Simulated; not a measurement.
## Field-gradient calculation of CHBr$_{3}$

CHBr$_{3}$ (P6₃, 10 atoms in the cell), computed with DFT, r2SCAN, plane-wave PAW, default files, scalar-relativistic, no spin polarisation.

It belongs to a series of runs on one base structure; here: functional r2SCAN at the relaxed positions. Figures and captions count atoms from 1; the log counts them from 0 in places.

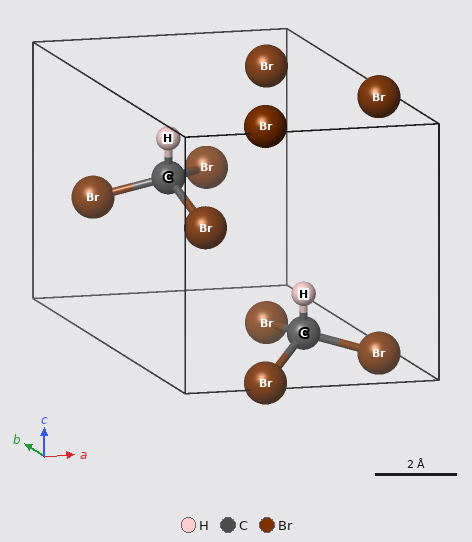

**Figure 1.** The input geometry (ball-and-stick view of the cell of the calculation, seen at an oblique angle; bonded neighbours outside the cell are drawn too). Near neighbours in the crystal (not all of them lie inside the picture): H has 1 C at 1.09 Å; C has 3 Br at 1.94 Å and 1 H at 1.09 Å; Br has 1 C at 1.94 Å.

The input
```yaml
crystal:
  lattice:
    - [6.3119, 0.0, 0.0]
    - [-3.15595, 5.4662657461, 0.0]
    - [0.0, 0.0, 7.151]
  atoms:
    - { symbol: H, position: [0.6666666667, 0.3333333333, 0.2310063974] }
    - { symbol: H, position: [0.3333333333, 0.6666666667, 0.7310063974] }
    - { symbol: C, position: [0.6666666667, 0.3333333333, 0.0784448862] }
    - { symbol: C, position: [0.3333333333, 0.6666666667, 0.5784448862] }
    - { symbol: Br, position: [0.7079898927, 0.6465524993, 0.0005162388] }
    - { symbol: Br, position: [0.0614373934, 0.7079898927, 0.5005162388] }
    - { symbol: Br, position: [0.3534475007, 0.0614373934, 0.0005162388] }
    - { symbol: Br, position: [0.2920101073, 0.3534475007, 0.5005162388] }
    - { symbol: Br, position: [0.9385626066, 0.2920101073, 0.0005162388] }
    - { symbol: Br, position: [0.6465524993, 0.9385626066, 0.5005162388] }
kpoints:
  mp_grid: { grid: [6, 6, 4] }
scf:
  occupations: { method: fermi_dirac, width: 0.05 }
hamiltonian:
  xc: r2scan
  pseudopotentials: { kind: paw }
output:
  forces: true
  stress: true
  populations: true
  efg:
    quadrupole_moments_barn: { H: 0.00285783, Br: 0.2579 }
    contact_densities: true
```

Run on 1 thread of Arm Neoverse N1, 54 GiB of memory available, shared host.

Launched with:
```bash
dft run input.yaml --threads 1 --pin off --max-ram 3072MiB --backend cpu --events-out ev --progress --plain --runs-dir out
```

What the program printed
```
Engine: dft, aarch64-unknown-linux-gnu
Pseudopotentials: kind: paw
Pseudopotential: H, paw, valence charge 1, recommended cutoff 500 eV (meta_gga), H.paw
Pseudopotential: C, paw, valence charge 4, recommended cutoff 500 eV (meta_gga), C.paw
Pseudopotential: Br, paw, valence charge 7, recommended cutoff 500 eV (meta_gga), Br.paw
Functional definition: r2SCAN
  parameter k0 = 0.174
  parameter k1 = 0.065
  parameter a1 = 4.9479
  exchange = r2scan_x(k0 = k0, k1 = k1, a1 = a1)
  correlation = r2scan_c
Crystal: 10 atoms, lattice volume = 246.728 Å³
Basis set: ecut = 500 eV, 6255 PW (Γ), exchange–correlation on 192×192×216 points (64 copies of the dense FFT grid, shifted against one another)
Bands: 36, of which v1, the nominal top of the filled ones, is band 26 counted from 1 (25 counted from 0)
Symmetry: 6 space group operations
Space group: P63 (ITA 173), of the structure as read, at distance tolerance 6.3e-5 Å
k-points: 24 of 144 (time reversal used)
Non-local potential: H, projectors of the file, l = 0: 2, l = 1: 1
Non-local potential: C, projectors of the file, l = 0: 2, l = 1: 2, l = 2: 1
Non-local potential: Br, projectors of the file, l = 0: 2, l = 1: 2, l = 2: 2
PAW form: soft (Blöchl's): semilocal exchange-correlation on the pseudo side does not see the compensation charge
PAW frozen core: C, regenerated for the run's functional (the file was generated under x = pbe(κ = 0.804, μ = 0.2195149727645171), c = pbe(β = 0.06672455060314922))
PAW frozen core: Br, regenerated for the run's functional (the file was generated under x = pbe(κ = 0.804, μ = 0.2195149727645171), c = pbe(β = 0.06672455060314922))
PAW one-centre angular grid: H, 302 points (default); XC on 160 Gauss nodes
PAW one-centre angular grid: C, 302 points (default); XC on 239 of its mesh's 2573 points in the sphere
PAW one-centre angular grid: Br, 302 points (default); XC on 160 Gauss nodes
Initial density: superposition of atomic densities (neutral atoms: chi_scale 0, normalization atom), corrected by the library's trained network
Initial wavefunctions: pseudopotential atomic-orbital guess
Functional: x = r2scan, c = r2scan; τ floored in thin density (d = 2e-4 eV/Å³)
SCF iter   1: F=—  HF=-17292.066622 eV  |F-HF|=—  |Δ(HF+E_count)|=         —  Δρ=5.29e-3  dr2=9.29e-2  dr2_τ=2.20e-1  ethr=1.77e-3  ⟨swp⟩=8.2  Hψ=4848  notcnv=0  defer=14
preconditioner: auto → Resta (q_TF=auto, 2.105 Å⁻¹)  ε∞=2.9  [insulator: Δε(μ)=4.061 eV  Ē_g=12.327 eV  σ=0.050 eV  W_gap=1.00  n_scr=40 (ndim 8)  ℏωp=17.0 eV  f_vac=0.031  D(μ)=0.00/eV (n_scr^D=0)  ε∞_Penn≈2.9]
SCF iter   2: F=—  HF=-17292.031074 eV  |F-HF|=—  |Δ(HF+E_count)|=   3.55e-2  Δρ=1.56e-3  dr2=3.69e-3  dr2_τ=2.87e-3  ethr=1.79e-4  ⟨swp⟩=3.0  Hψ=1795  notcnv=0  defer=93
SCF iter   3: F=—  HF=-17292.031533 eV  |F-HF|=—  |Δ(HF+E_count)|=   4.59e-4  Δρ=8.99e-4  dr2=8.57e-4  dr2_τ=3.41e-5  ethr=7.09e-6  ⟨swp⟩=2.7  Hψ=1483  notcnv=0  defer=93
SCF iter   4: F=—  HF=-17292.031681 eV  |F-HF|=—  |Δ(HF+E_count)|=   1.48e-4  Δρ=9.25e-5  dr2=1.81e-5  dr2_τ=3.81e-6  ethr=1.65e-6  ⟨swp⟩=3.0  Hψ=1491  notcnv=0  defer=93
SCF iter   5: F=—  HF=-17292.031691 eV  |F-HF|=—  |Δ(HF+E_count)|=   9.79e-6  Δρ=3.23e-5  dr2=2.20e-6  dr2_τ=9.35e-8  ethr=3.47e-8  ⟨swp⟩=3.0  Hψ=1499  notcnv=0  defer=93
SCF iter   6: F=-17292.031693 eV  HF=-17292.031693 eV  |F-HF|=4.41e-8  |Δ(HF+E_count)|=   1.86e-6  Δρ=4.32e-6  dr2=7.24e-8  dr2_τ=5.42e-9  ethr=1.92e-10  ⟨swp⟩=12.4  Hψ=5177  notcnv=0
SCF 1 converged in 6 iterations: F = -17292.031693 eV  dr2 = 7.24e-8
  greatest PAW one-centre occupation: 0.917 electrons in one spin orbital (limit 2), on the Br atom at site 9 (counted from 0), in its partial waves of l = 0
SCF converged after 6 iterations
Free energy (F): -17292.031693 eV
Harris-Foulkes:  -17292.031693 eV  (|F-HF|=4.41e-8)
Internal energy: -17292.031693 eV  (E = F + TS)
E sigma→0 (E₀):  -17292.031693 eV
Fermi energy:    2.524609 eV
--- Per-component energies (eV) ---
  E_band       = -269.260960
  E_kinetic    = 997.251048
  E_local      = -2023.769827  (includes V_loc(G=0)·N_el)
  E_nonlocal   = 476.137321
  E_hartree    = 574.627536
  E_xc         = -1608.897174
  E_vxc        = -833.131268  (∫ρ·V_xc dr)
  E_paw        = -13823.989401  (= ΣΔE_a)
  E_vpaw       = -78.415638  (= ΣTr[D̂ρ^β])
  E_aug_tail   = -0.000960  (compensation charges beyond the density's cutoff)
  E_vtau       = 43.411101  (kinetic-family band-sum trace: ∫τ·v_τ [+ j·A + Jᵃ·Aᵃ] dr)
  E_ewald      = -1882.391526
  E_core_change = -0.998710  (= ΣΔE_core)
  E_smearing   = -0.000000  (= −TS)
  E_closure    = 0.000000  (closes the sum)
  Σ components = -17292.031693   (vs F -17292.031693, Δ=0.00e0)
--- Forces (eV/Å), atoms counted from 1 ---
  atom   1  H     -0.00000000    -0.00000000    -0.26599363
  atom   2  H      0.00000000     0.00000000    -0.26599363
  atom   3  C     -0.00000000    -0.00000000     0.17935862
  atom   4  C      0.00000000     0.00000000     0.17935862
  atom   5  Br     0.04071225    -0.14931634     0.02882569
  atom   6  Br     0.14966787    -0.03940033     0.02882569
  atom   7  Br     0.10895562     0.10991602     0.02882569
  atom   8  Br    -0.04071225     0.14931634     0.02882569
  atom   9  Br    -0.14966787     0.03940033     0.02882569
  atom  10  Br    -0.10895562    -0.10991602     0.02882569
  max |Σ_I F_I| component: 3.16e-4 eV/Å
--- Stress (GPa, compression-positive) ---
       -0.159821       0.000001       0.000000
       -0.000001      -0.159821       0.000000
        0.000000      -0.000000      -0.313219
  P = ⅓ Tr σ = -0.2110 GPa (-2.110 kbar)
--- PAW observables at the nuclei: V_zz in 10²¹ V/m², potentials from the cell's mean, atoms counted from 1 ---
  atom   1  H  V_zz =    +2.599027   η = 0.0000   by run symmetry: allowed   C_q = +0.1796 MHz
            electrostatic potential = -37.566451 V   contact ρ = 3.189973 e/Å³
  atom   2  H  V_zz =    +2.599027   η = 0.0000   by run symmetry: allowed   C_q = +0.1796 MHz
            electrostatic potential = -37.566451 V   contact ρ = 3.189973 e/Å³
  atom   3  C  V_zz =    -3.916866   η = 0.0000   by run symmetry: allowed
            electrostatic potential = -406.472182 V   contact ρ = 865.799225 e/Å³
  atom   4  C  V_zz =    -3.916866   η = 0.0000   by run symmetry: allowed
            electrostatic potential = -406.472182 V   contact ρ = 865.799225 e/Å³
  atom   5  Br V_zz =   +82.460742   η = 0.0544   by run symmetry: allowed   C_q = +514.2247 MHz
            electrostatic potential = -4903.342051 V   contact ρ = 293008.512305 e/Å³
  atom   6  Br V_zz =   +82.460742   η = 0.0544   by run symmetry: allowed   C_q = +514.2247 MHz
            electrostatic potential = -4903.342051 V   contact ρ = 293008.512342 e/Å³
  atom   7  Br V_zz =   +82.460742   η = 0.0544   by run symmetry: allowed   C_q = +514.2247 MHz
            electrostatic potential = -4903.342051 V   contact ρ = 293008.512312 e/Å³
  atom   8  Br V_zz =   +82.460742   η = 0.0544   by run symmetry: allowed   C_q = +514.2247 MHz
            electrostatic potential = -4903.342051 V   contact ρ = 293008.512305 e/Å³
  atom   9  Br V_zz =   +82.460742   η = 0.0544   by run symmetry: allowed   C_q = +514.2247 MHz
            electrostatic potential = -4903.342051 V   contact ρ = 293008.512342 e/Å³
  atom  10  Br V_zz =   +82.460742   η = 0.0544   by run symmetry: allowed   C_q = +514.2247 MHz
            electrostatic potential = -4903.342051 V   contact ρ = 293008.512312 e/Å³
--- Band table (eV; the first three rows and the last of 24) ---
  k-point 0: bands = ["-16.0259", "-15.8671", "-13.6435", "-13.6435", "-13.6373", "-13.6373", "-9.6779", "-9.4527", "-4.9358", "-4.8831", "-4.0368", "-4.0368", "-3.9802", "-3.9802", "-0.8539", "-0.6998", "-0.6998", "-0.6248", "-0.6248", "-0.5046", "-0.1494", "0.2273", "0.2273", "0.2518", "0.3886", "0.3886", "4.5768", "4.9530", "6.1736", "6.1736", "6.2266", "6.2266", "7.2229", "8.6112", "9.8875", "10.7239"]
  k-point 1: bands = ["-16.0033", "-15.8911", "-13.6474", "-13.6430", "-13.6377", "-13.6333", "-9.6451", "-9.4859", "-4.9250", "-4.8869", "-4.1270", "-4.0905", "-3.9403", "-3.8969", "-0.8481", "-0.7916", "-0.7494", "-0.5085", "-0.4630", "-0.4573", "-0.1683", "0.0598", "0.2118", "0.3253", "0.3281", "0.4437", "4.6174", "4.8877", "6.1333", "6.1461", "6.1765", "6.2306", "7.5536", "8.6638", "9.5498", "10.1833"]
  k-point 2: bands = ["-15.9479", "-15.9479", "-13.6471", "-13.6471", "-13.6334", "-13.6334", "-9.5656", "-9.5656", "-4.9025", "-4.9025", "-4.1526", "-4.1526", "-3.8851", "-3.8851", "-0.8774", "-0.8774", "-0.4867", "-0.4867", "-0.4117", "-0.4117", "-0.1990", "-0.1990", "0.2700", "0.2700", "0.4263", "0.4263", "4.7403", "4.7403", "6.0951", "6.0951", "6.1895", "6.1895", "8.2630", "8.2630", "9.6885", "9.6885"]
  k-point 23: bands = ["-15.8578", "-15.8578", "-13.8276", "-13.8276", "-13.6934", "-13.6934", "-9.3141", "-9.3141", "-4.7722", "-4.7722", "-4.1293", "-4.1293", "-3.7426", "-3.7426", "-1.0887", "-1.0887", "-1.0447", "-1.0447", "-0.3613", "-0.3613", "-0.1865", "-0.1865", "0.1230", "0.1230", "0.4719", "0.4719", "4.5727", "4.5727", "6.2457", "6.2457", "6.6025", "6.6025", "8.8478", "8.8478", "9.6255", "9.6255"]
--- Löwdin populations: 10 sites ---
  site symbol       q [e]
     0      H      0.7610
     1      H      0.7610
     2      C      4.2805
     3      C      4.2805
     4     Br      6.9268
     5     Br      6.9268
     6     Br      6.9268
     7     Br      6.9268
     8     Br      6.9268
     9     Br      6.9268
  spilling = 0.006847 (of n_electrons = 52.000000)
```

File populations.tsv
```
# site	symbol	l	j	q
# orbitals = lowdin
# n_electrons = 52.000000
# spilling = 0.006847
0	H	0_1S	-	0.761037
1	H	0_1S	-	0.761037
2	C	0_2S	-	1.203518
2	C	1_2P	-	3.077000
3	C	0_2S	-	1.203518
3	C	1_2P	-	3.077000
4	Br	0_4S	-	1.878890
4	Br	1_4P	-	5.047916
5	Br	0_4S	-	1.878890
5	Br	1_4P	-	5.047916
6	Br	0_4S	-	1.878890
6	Br	1_4P	-	5.047916
7	Br	0_4S	-	1.878890
7	Br	1_4P	-	5.047916
8	Br	0_4S	-	1.878890
8	Br	1_4P	-	5.047916
9	Br	0_4S	-	1.878890
9	Br	1_4P	-	5.047916
```

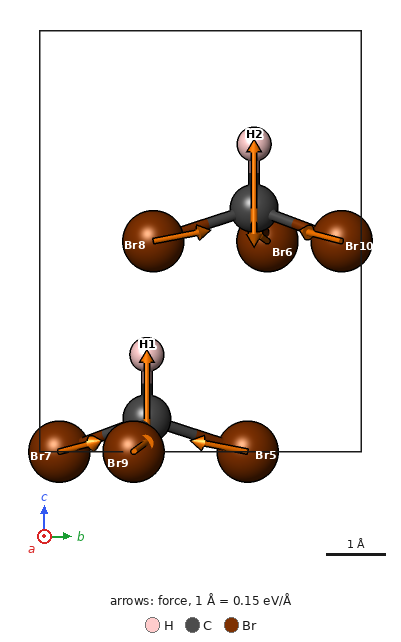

**Figure 2.** Forces on the atoms as orange arrows (ball-and-stick view of the cell of the calculation, along the a axis; atoms are numbered from 1 in the order of the input). The largest act on H1, H2 (0.27 eV/Å); C3, C4 (0.18 eV/Å); all 6 Br atoms (0.16 eV/Å). The geometry is not a stationary point of this energy.

Key numbers

```tsv
quantity	value
outcome	converged
space group (tolerance 0.01 Å)	P6₃ (173)
electrons treated	52
free energy	−17292.0317 eV
Fermi energy	2.525 eV
gap on the k-point mesh	4.00 eV
pressure	−0.21 GPa
field gradient V_zz (10²¹ V/m²)	H 2.60, H 2.60, C −3.92, C −3.92, Br 82.46, Br 82.46, Br 82.46, Br 82.46 (the first 8 of 10 sites)
largest force (length of the vector)	0.266 eV/Å
wall time	89 s
peak memory	0.94 GiB
```
